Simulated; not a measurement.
# A sum rule for MoS₂

MoS₂, hexagonal, space group P6₃/mmc (No. 194), a = 3.169 Å and c = 12.324 Å. The program computed the response with LDA, from independent transitions between the bands, on a mesh of 12 × 12 × 3 k-points with the bands interpolated in between, with Gaussian lines of 0.17 eV full width. The field points along the optic axis.

By the Kramers–Kronig relation, ε₂ at all energies fixes ε₁ at zero, which with the ions held still is ε∞.

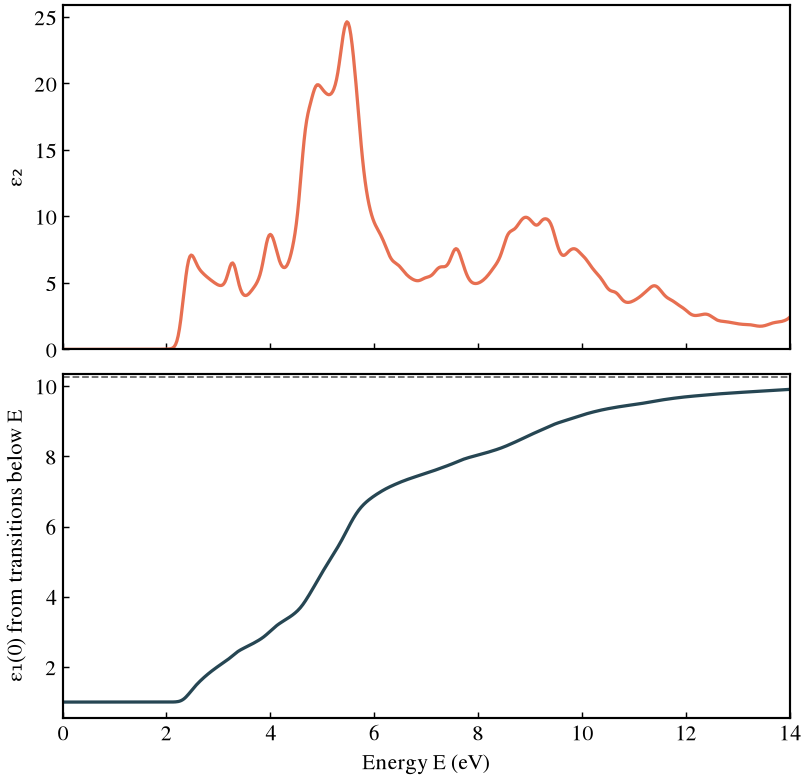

The lower curve adds up the transitions by ε₁(0) = 1 + (2/π) ∫ ε₂(E)/E dE, from zero to the energy on the axis. The dashed line marks where the run's own curve of ε₁ starts, 10.25. Half of what exceeds 1 is reached at 5.4 eV; transitions above 8 eV add 2.22. The integral ends at 9.91, so a small part comes from transitions beyond the plot. Weighted with E instead of 1/E, the same integral counts electrons: up to 14 eV it comes to 14.2 electrons for each MoS₂.

Without local fields ε∞ as a rule comes out larger than with them. LDA as a rule gives too small a gap, and with it too large a dielectric constant.

Cost of the run (SCF, optical response and bands, LDA, MoS2, 6 atoms, k-mesh 8×8×2, cutoff 420 eV, dense mesh 12×12×3): 95 s of wall time on 4 threads of AMD EPYC (Zen 3), shared host.
